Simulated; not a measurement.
# CsPbBr3 (Pm-3m): G0W0 under other settings

A base run on CsPbBr3 (Pm-3m), then changed inputs.

Method: G0W0 on PBE, plane waves, PAW; PAW set soft_1.

### 1. The structure

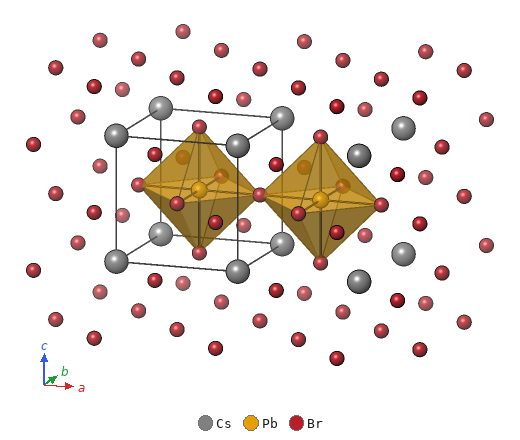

The cell as given, slightly off an axis (caesium grey, lead orange, bromine red). 2×1×1 cells are drawn. Some periodic images of atoms are drawn too.

The cell and positions come from the Crystallography Open Database and are kept as given unless a step says otherwise. Spin-orbit coupling is left out unless a step names it.

### 2. The base run: 2×2×2 mesh, 459 empty bands, screening to 100 eV, PAW set soft_1 files

Now the one-shot GW correction: screening in the RPA, then the self-energy of the levels asked for. This step takes PAW set soft_1 files.

input.yaml

```yaml
crystal:
  lattice:
    - [5.87, 0.0, 0.0]
    - [0.0, 5.87, 0.0]
    - [0.0, 0.0, 5.87]
  atoms:
    - { symbol: Cs, position: [0.0, 0.0, 0.0] }
    - { symbol: Pb, position: [0.5, 0.5, 0.5] }
    - { symbol: Br, position: [0.0, 0.5, 0.5] }
    - { symbol: Br, position: [0.5, 0.0, 0.5] }
    - { symbol: Br, position: [0.5, 0.5, 0.0] }
kpoints:
  mp_grid: { grid: [2, 2, 2] }
hamiltonian:
  xc: pbe
  pseudopotentials: { kind: paw, paw: { folder: soft_1 } }
scf:
  occupations: { method: fixed }
gw:
  n_empty_bands: 459
  ecut_chi: 100
  qp_bands: [v2, c2]
  qp_kpoints: band_edges
  screening: { model: contour_deformation }
```

Launch:

```sh
> dft run input.yaml --threads 2 --pin off --max-ram 92160MiB --backend cuda --events-out ev --progress --plain --runs-dir out --devices 1 --max-vram 13GiB
```

Numbers of over 12 decimals in the logs are rounded to 6 here.

The program printed:

```text
GPUs: using 1 of 1 available (devices: 1).
Engine: dft, x86_64-unknown-linux-gnu
Pseudopotentials: kind: paw
Pseudopotential: Cs, paw, valence charge 9, recommended cutoff 420 eV (normal), soft_1/Cs.paw
Pseudopotential: Pb, paw, valence charge 14, recommended cutoff 420 eV (normal), soft_1/Pb.paw
Pseudopotential: Br, paw, valence charge 7, recommended cutoff 420 eV (normal), soft_1/Br.paw
Functional definition: PBE
  parameter kappa = 0.804
  parameter beta = 0.066725
  exchange = pbe_x(kappa = kappa, mu = beta*pi^2/3)
  correlation = pbe_c(beta = beta)
device memory: the entry about to start is reckoned to put 1.3 GiB on a device that reports 30.9 GiB free (of which the cap on the GPU budget leaves the run 13.0 GiB)
GPU FFT provider: cuFFT
GPU libraries: cuBLAS 13.8.2, cuFFT 12.4.0, cuSOLVER 12.3.4
Crystal: 5 atoms, lattice volume = 202.262 Å³
Basis set: ecut = 420 eV, 3911 PW (Γ)
Bands: 27, of which v1, the nominal top of the filled ones, is band 22 counted from 1 (21 counted from 0)
Symmetry: 48 space group operations
Space group: Pm-3m (ITA 221), of the structure as read, at distance tolerance 5.9e-5 Å
k-points: 4 of 8
Non-local potential: Cs, projectors of the file, l = 0: 3, l = 1: 2, l = 2: 2, l = 3: 2
Non-local potential: Pb, projectors of the file, l = 0: 2, l = 1: 2, l = 2: 2, l = 3: 1
Non-local potential: Br, projectors of the file, l = 0: 2, l = 1: 2, l = 2: 2
PAW form: soft (Blöchl's): semilocal exchange-correlation on the pseudo side does not see the compensation charge
PAW one-centre angular grid: Cs, 194 points (default); XC on 64 Gauss nodes
PAW one-centre angular grid: Pb, 590 points (default); XC on 64 Gauss nodes
PAW one-centre angular grid: Br, 110 points (default); XC on 64 Gauss nodes
Initial density: superposition of atomic densities (chi_scale 0.1, normalization cell, long waves kept (reshape's long-wave potential 0.00 eV rms))
Initial wavefunctions: pseudopotential atomic-orbital guess
GPU buffer pool allocated for 64000 grid points (all kernels)
GPU transforms: local potential and band sums: pruned to the plane-wave sphere, on 40×40×40
Functional: x = pbe(κ = 0.804, μ = 0.219515), c = pbe(β = 0.066725)
SCF iter   1: F=—  HF=-25936.158172 eV  |F-HF|=—  |Δ(HF+E_count)|=         —  Δρ=1.96e-2  dr2=2.06e0  ethr=3.10e-3  ⟨swp⟩=5.0  Hψ=445  notcnv=0  defer=7
preconditioner: auto → Resta (q_TF=auto, 2.116 Å⁻¹)  ε∞=2.9  [insulator: Δε(μ)=1.422 eV  Ē_g=12.156 eV  n_scr=26 (ndim 8)  ℏωp=16.9 eV  f_vac=0.010  ε∞_Penn≈2.9]
SCF iter   2: F=—  HF=-25935.478865 eV  |F-HF|=—  |Δ(HF+E_count)|=   6.79e-1  Δρ=1.05e-2  dr2=7.47e-1  ethr=3.10e-3  ⟨swp⟩=2.5  Hψ=155  notcnv=0  defer=8
[...]
NSCF: frozen V_eff on 4 k-points
G₀W₀ screening: q 1/4
[... further progress lines ...]
SCF converged after 7 iterations
Free energy (F): -25935.132882 eV
Harris-Foulkes:  -25935.132881 eV  (|F-HF|=9.31e-8)
Internal energy: -25935.132882 eV  (E = F + TS)
E sigma→0 (E₀):  -25935.132882 eV
Fermi energy:    3.888631 eV
--- Per-component energies (eV) ---
  E_band       = -237.689042
  E_kinetic    = 833.501672
  E_local      = -2554.374304  (includes V_loc(G=0)·N_el)
  E_nonlocal   = 482.081697
  E_hartree    = 945.707243
  E_xc         = -979.681113
  E_vxc        = -606.187991  (∫ρ·V_xc dr)
  E_paw        = -22389.622392  (= ΣΔE_a)
  E_vpaw       = -284.120219  (= ΣTr[D̂ρ^β])
  E_aug_tail   = -0.000013  (compensation charges beyond the density's cutoff)
  E_ewald      = -2272.745672
  E_smearing   = -0.000000  (= −TS)
  E_closure    = 0.000000  (closes the sum)
  Σ components = -25935.132882   (vs F -25935.132882, Δ=0.00e0)
--- Band table (eV) ---
  k-point 0: bands = [... 18 lower, 1.7634, 1.8836, 1.8836, 1.8836, 6.9023, 7.9932, 7.9932, 8.7315, ... 1 higher]
  k-point 1: bands = [... 18 lower, 1.6322, 1.7740, 1.7740, 2.4733, 6.3976, 8.3534, 8.9608, 9.0202, ... 1 higher]
  k-point 2: bands = [... 18 lower, 1.5384, 1.6536, 2.2451, 3.1923, 5.9121, 5.9121, 8.7388, 9.0595, ... 1 higher]
  k-point 3: bands = [... 18 lower, 2.2572, 2.2572, 2.2572, 3.8886, 5.3596, 5.3596, 5.3596, 8.3881, ... 1 higher]
--- G₀W₀: contour deformation, 6 samples at zero and on the imaginary axis and 1 off it, 8 q-points, 459 empty bands' worth ---
  eigenvalues of the whole cell's RPA ε∞ on this k-mesh (on a slab, of 1 + 4πα/V) = 11.7893, 11.7893, 11.7893; static W/v taken at q = 0 is 0.084823
  bands read: the sum over 481 bands ends inside a degenerate multiplet in 1 slot, whose members it reads at an even weight; the widest, k=0: bands 481 to 483 (counted from 1) at 1/3 each
  gw.qp_kpoints: band_edges: 4 of 4 stored k-points solved, in 1 pass; an edge of the gap read off the rows below is read off those points alone
    ik  band        ε_KS         Σx   Σc(E_QP)       V_xc       Z   E_QP_lin       E_QP  E_QP is
     0    21      1.8836   -19.2923     2.9569   -15.4139  0.7227     0.9194     0.9622  root
     0    22      1.8836   -19.2923     2.9569   -15.4139  0.7227     0.9194     0.9622  root
     0    23      6.9023    -3.6721    -3.5452    -7.2416  0.7911     6.9266     6.9266  root
     0    24      7.9932    -3.3598    -3.5405    -7.0405  0.7898     8.1341     8.1335  root
     1    21      1.7740   -18.9929     3.0003   -15.0433  0.7213     0.7778     0.8247  root
     1    22      2.4733   -20.0215     2.3270   -16.9449  0.7342     1.6997     1.7238  root
     1    23      6.3976    -9.0286    -3.8403   -13.2691  0.7541     6.8034     6.7977  root
     1    24      8.3534    -4.6175    -3.6480    -8.4539  0.7826     8.5429     8.5418  root
[...]
3    21      2.2572   -19.6128     2.9277   -15.7572  0.7257     1.2868     1.3293  root
     3    22      3.8886   -19.9113     1.5900   -17.7277  0.7495     3.2824     3.2950  root
     3    23      5.3596    -7.7412    -3.6614   -11.6948  0.7665     5.6545     5.6518  root
     3    24      5.3596    -7.7412    -3.6614   -11.6948  0.7665     5.6545     5.6518  root
```

Elapsed: 6.4 s, on 1 × NVIDIA H100 80GB HBM3 (shared by 6 runs) with 2 threads of AMD EPYC 7R13 (Zen 3), shared host; peak memory 1.4 GiB; 6.7 s of CPU time.

This step gave:

```yaml
bands_summed: 481
rpa_eps_infinity_on_this_mesh_eigenvalues: 11.79, 11.79, 11.79
plane_waves_in_the_screening_matrix: 461
q_points_in_the_mesh: 8
g0w0_gap_on_the_mesh: 2.357 eV
k_of_the_valence_top: -0.5, -0.5, -0.5
k_of_the_conduction_bottom: -0.5, -0.5, -0.5
starting_gap_on_the_mesh: 1.471 eV
z_at_the_valence_top: 0.7495
z_at_the_conduction_bottom: 0.7665
least_direct_g0w0_gap_on_the_computed_points: 2.357 eV
```

The gap on the mesh goes from 1.47 eV to 2.36 eV, a correction of +0.89 eV. Between the two edge states, bare exchange in place of the xc potential would open the gap by 6.14 eV, and correlation takes back 5.25 eV.

### 3. Variant: potentials

Other atomic data (norm-conserving) test the pseudisation: the cutoff goes from 420 to 850 eV, with the same valence electrons.

This step: G0W0 on PBE, plane waves, norm-conserving pseudopotentials.

Edit input.yaml of step 2 so:

```diff
@@ -15,3 +15,3 @@
   xc: pbe
-  pseudopotentials: { kind: paw, paw: { folder: soft_1 } }
+  pseudopotentials: { kind: nc }
 scf:
```

The program printed:

```text
GPUs: using 1 of 1 available (devices: 1).
[...]
GPU FFT provider: cuFFT
GPU libraries: cuBLAS 13.8.2, cuFFT 12.4.0, cuSOLVER 12.3.4
Crystal: 5 atoms, lattice volume = 202.262 Å³
Basis set: ecut = 850 eV, 11363 PW (Γ)
Bands: 27, of which v1, the nominal top of the filled ones, is band 22 counted from 1 (21 counted from 0)
[... 1 set-up line as in the run before ...]
[...]
k-points: 4 of 8
[...]
GPU buffer pool allocated for 216000 grid points (all kernels)
[...]
SCF iter   1: F=—  HF=-4143.095168 eV  |F-HF|=—  |Δ(HF+E_count)|=         —  Δρ=1.90e-2  dr2=2.22e0  ethr=3.10e-3  ⟨swp⟩=5.0  Hψ=474  notcnv=0  defer=8
[...]
SCF iter   7: F=-4141.955571 eV  HF=-4141.955571 eV  |F-HF|=3.28e-8  |Δ(HF+E_count)|=   6.91e-7  Δρ=4.01e-6  dr2=2.74e-8  ethr=2.27e-10  ⟨swp⟩=12.5  Hψ=581  notcnv=0
SCF 1 converged in 7 iterations: F = -4141.955571 eV  dr2 = 2.74e-8
[...]
0    21      1.9195   -19.2417     2.9422   -15.4102  0.7222     0.9909     1.0302  root
     0    22      1.9195   -19.2417     2.9422   -15.4102  0.7222     0.9909     1.0302  root
     0    23      6.9375    -3.6535    -3.5479    -7.2267  0.7910     6.9629     6.9629  root
     0    24      8.0319    -3.2485    -3.5399    -6.9317  0.7896     8.1758     8.1752  root
     1    21      1.8100   -18.9422     2.9858   -15.0380  0.7209     0.8485     0.8917  root
     1    22      2.5064   -19.9717     2.3172   -16.9396  0.7338     1.7699     1.7915  root
     1    23      6.4183    -9.0034    -3.8338   -13.2613  0.7539     6.8488     6.8423  root
     1    24      8.3897    -4.5646    -3.6505    -8.4082  0.7823     8.5840     8.5828  root
[...]
3    21      2.2936   -19.5618     2.9118   -15.7556  0.7252     1.3606     1.3993  root
     3    22      3.9192   -19.8530     1.5823   -17.7201  0.7491     3.3579     3.3687  root
     3    23      5.3835    -7.7091    -3.6548   -11.6752  0.7663     5.6979     5.6948  root
     3    24      5.3835    -7.7091    -3.6548   -11.6752  0.7663     5.6979     5.6948  root
[key lines of the parts left out:]
SCF converged after 7 iterations
Free energy (F): -4141.955571 eV
Fermi energy:    3.919230 eV
```

Run time: 11 s. Hardware: 1 × NVIDIA H100 80GB HBM3 (shared by 6 runs) with 2 threads; peak memory 1.8 GiB.

The G0W0 gap on the mesh is 2.326 eV.

Against the base:

```csv
setting,base,variant
files,PAW set soft_1,norm-conserving
```

```csv
quantity,variant,base
starting gap on the mesh,1.464,1.471
G0W0 gap on the mesh,2.326,2.357
least direct G0W0 gap on the computed points,2.326,2.357
Z at the valence top,0.749,0.750
Z at the conduction bottom,0.766,0.766
```

### 4. Variant: potentials

This step: G0W0 on PBE, plane waves, PAW.

Edit input.yaml of step 3 so:

```diff
@@ -15,3 +15,3 @@
   xc: pbe
-  pseudopotentials: { kind: nc }
+  pseudopotentials: { kind: paw, source: dft }
 scf:
```

The program printed:

```text
GPUs: using 1 of 1 available (devices: 1).
[...]
GPU FFT provider: cuFFT
GPU libraries: cuBLAS 13.8.2, cuFFT 12.4.0, cuSOLVER 12.3.4
Crystal: 5 atoms, lattice volume = 202.262 Å³
Basis set: ecut = 680 eV, 8217 PW (Γ)
Bands: 50, of which v1, the nominal top of the filled ones, is band 41 counted from 1 (40 counted from 0)
[... 1 set-up line as in the run before ...]
[...]
k-points: 4 of 8
[...]
GPU buffer pool allocated for 125000 grid points (all kernels)
[...]
SCF iter   1: F=—  HF=-39407.852894 eV  |F-HF|=—  |Δ(HF+E_count)|=         —  Δρ=3.55e-2  dr2=4.41e0  ethr=3.10e-3  ⟨swp⟩=10.5  Hψ=866  notcnv=0  defer=25
[...]
SCF iter   8: F=-39405.819098 eV  HF=-39405.819098 eV  |F-HF|=3.55e-8  |Δ(HF+E_count)|=   2.48e-6  Δρ=4.21e-6  dr2=6.45e-8  ethr=1.22e-10  ⟨swp⟩=28.0  Hψ=1817  notcnv=0
SCF 1 converged in 8 iterations: F = -39405.819098 eV  dr2 = 6.45e-8
[...]
0    40      3.2156   -19.2966     2.9488   -15.4158  0.7232     2.2394     2.2836  root
     0    41      3.2156   -19.2966     2.9488   -15.4158  0.7232     2.2394     2.2836  root
     0    42      8.2354    -3.6596    -3.5500    -7.2345  0.7913     8.2603     8.2602  root
     0    43      9.3253    -3.3527    -3.5408    -7.0353  0.7900     9.4677     9.4671  root
     1    40      3.1061   -18.9974     2.9924   -15.0453  0.7218     2.0982     2.1464  root
     1    41      3.8060   -20.0119     2.3286   -16.9382  0.7346     3.0372     3.0610  root
     1    42      7.7326    -9.0304    -3.8595   -13.2743  0.7544     8.1223     8.1171  root
     1    43      9.6859    -4.6073    -3.6521    -8.4472  0.7828     9.8747     9.8736  root
[...]
3    40      3.5895   -19.6170     2.9185   -15.7599  0.7262     2.6073     2.6511  root
     3    41      5.2243   -19.8841     1.5926   -17.7102  0.7499     4.6309     4.6429  root
     3    42      6.6942    -7.7414    -3.6785   -11.6996  0.7667     6.9764     6.9739  root
     3    43      6.6942    -7.7414    -3.6785   -11.6996  0.7667     6.9764     6.9739  root
[key lines of the parts left out:]
SCF converged after 8 iterations
Free energy (F): -39405.819098 eV
Fermi energy:    5.224328 eV
```

Wall time 13 s (1 × NVIDIA H100 80GB HBM3 (shared by 6 runs) with 2 threads); peak memory 1.8 GiB; 17 s of CPU time.

The G0W0 gap on the mesh is 2.331 eV.

Against the base:

```
setting            base   variant
  files  PAW set soft_1  hard PAW
```

| quantity | variant | base |
| --- | --- | --- |
| starting gap on the mesh | 1.470 | 1.471 |
| G0W0 gap on the mesh | 2.331 | 2.357 |
| least direct G0W0 gap on the computed points | 2.331 | 2.357 |
| Z at the valence top | 0.750 | 0.750 |
| Z at the conduction bottom | 0.767 | 0.766 |

### 5. Variant: frequency model

A plasmon pole stands in for the full frequency dependence of the screening; this run shows what that costs in accuracy.

This step: G0W0 on PBE, plane waves, PAW; PAW set soft_1.

Edit input.yaml of step 4 so:

```diff
@@ -15,3 +15,3 @@
   xc: pbe
-  pseudopotentials: { kind: paw, source: dft }
+  pseudopotentials: { kind: paw, paw: { folder: soft_1 } }
 scf:
@@ -23,2 +23,2 @@
   qp_kpoints: band_edges
-  screening: { model: contour_deformation }
+  screening: { model: godby_needs }
```

The program printed:

```text
GPUs: using 1 of 1 available (devices: 1).
[...]
GPU FFT provider: cuFFT
GPU libraries: cuBLAS 13.8.2, cuFFT 12.4.0, cuSOLVER 12.3.4
Crystal: 5 atoms, lattice volume = 202.262 Å³
Basis set: ecut = 420 eV, 3911 PW (Γ)
Bands: 27, of which v1, the nominal top of the filled ones, is band 22 counted from 1 (21 counted from 0)
[... 1 set-up line as in the run before ...]
[...]
k-points: 4 of 8
[...]
GPU buffer pool allocated for 64000 grid points (all kernels)
[...]
SCF iter   1: F=—  HF=-25936.158172 eV  |F-HF|=—  |Δ(HF+E_count)|=         —  Δρ=1.96e-2  dr2=2.06e0  ethr=3.10e-3  ⟨swp⟩=5.0  Hψ=445  notcnv=0  defer=7
[...]
SCF iter   7: F=-25935.132882 eV  HF=-25935.132881 eV  |F-HF|=9.31e-8  |Δ(HF+E_count)|=   3.54e-6  Δρ=5.70e-6  dr2=9.68e-8  ethr=2.27e-10  ⟨swp⟩=11.0  Hψ=585  notcnv=0
SCF 1 converged in 7 iterations: F = -25935.132882 eV  dr2 = 9.68e-8
[...]
0    21      1.8836   -19.2923     2.9339   -15.4139  0.7667     0.9274     0.9392  root
     0    22      1.8836   -19.2923     2.9339   -15.4139  0.7667     0.9274     0.9392  root
     0    23      6.9023    -3.6721    -3.5346    -7.2416  0.8246     6.9372     6.9372  root
     0    24      7.9932    -3.3598    -3.5253    -7.0405  0.8246     8.1489     8.1486  root
     1    21      1.7740   -18.9929     2.9667   -15.0433  0.7650     0.7804     0.7912  root
     1    22      2.4733   -20.0215     2.3559   -16.9449  0.7709     1.7471     1.7526  root
     1    23      6.3976    -9.0286    -3.7741   -13.2691  0.7927     6.8662     6.8639  root
     1    24      8.3534    -4.6175    -3.6199    -8.4539  0.8182     8.5702     8.5698  root
[...]
3    21      2.2572   -19.6128     2.9167   -15.7572  0.7657     1.3087     1.3183  root
     3    22      3.8886   -19.9113     1.6591   -17.7277  0.7812     3.3617     3.3641  root
     3    23      5.3596    -7.7412    -3.6176   -11.6948  0.8000     5.6966     5.6956  root
     3    24      5.3596    -7.7412    -3.6176   -11.6948  0.8000     5.6966     5.6956  root
[key lines of the parts left out:]
SCF converged after 7 iterations
Free energy (F): -25935.132882 eV
Fermi energy:    3.888631 eV
```

Wall time 15 s (1 × NVIDIA H100 80GB HBM3 (shared by 6 runs) with 2 threads); peak memory 1.4 GiB; 16 s of CPU time.

The G0W0 gap on the mesh is 2.331 eV.

Against the base:

```
        setting                 base       variant
frequency model  contour deformation  plasmon pole
```

```csv
quantity,variant,base
starting gap on the mesh,1.471,1.471
G0W0 gap on the mesh,2.331,2.357
least direct G0W0 gap on the computed points,2.331,2.357
Z at the valence top,0.781,0.750
Z at the conduction bottom,0.800,0.766
```

### 6. Summary of results

- base: 2.36 eV, 6.4 s
- potentials: 2.33 eV, 11 s
- potentials: 2.33 eV, 13 s
- frequency model: 2.33 eV, 15 s

Potentials: the gap moves by −0.03 eV (the plane-wave cutoff goes from 420 to 850 eV). Potentials: the gap moves by −0.03 eV and the time by a factor of 2.0 (the plane-wave cutoff goes from 420 to 680 eV). Frequency model: the gap moves by −0.03 eV and the time by a factor of 2.4. All runs here use a coarse mesh and modest cutoffs; they test settings and are not final values. The 2×2×2 mesh is coarse for this cell (its supercell is 12 Å along the shortest edge). The RPA ε∞ on it, from the PBE start, is 11.79; such meshes misread the long-range screening, most where the gap is narrow. Where an edge is built on 6p states of lead, bismuth or thallium, scalar-relativistic gaps usually stand too wide, by a few tenths to over one eV. This is the ideal cubic cell; many perovskites, halides above all, are cubic only on average, and local tilts or off-centring can widen the gap. The many-body steps are scalar-relativistic: spin-orbit coupling is not in them.

[Paths, hosts, dates, memory and timing lines, banners, echoed tables and standing remarks are left out of the program output.]

[Logs are printed without paths, hosts, clocks, repeated set-up lines and the standing remarks that a program may print on its own settings, such as how far it seeks lower states.]

[Runs of the session that timed out or met a known fault of the program may be left out.]

[Cells called generated may have been cut or substituted from an entry of the Crystallography Open Database or the Materials Project.]

[Hosts, paths, dates, database ids (printed as entryN), source tags and the programs' standing remarks are cut or masked in the printed files.]
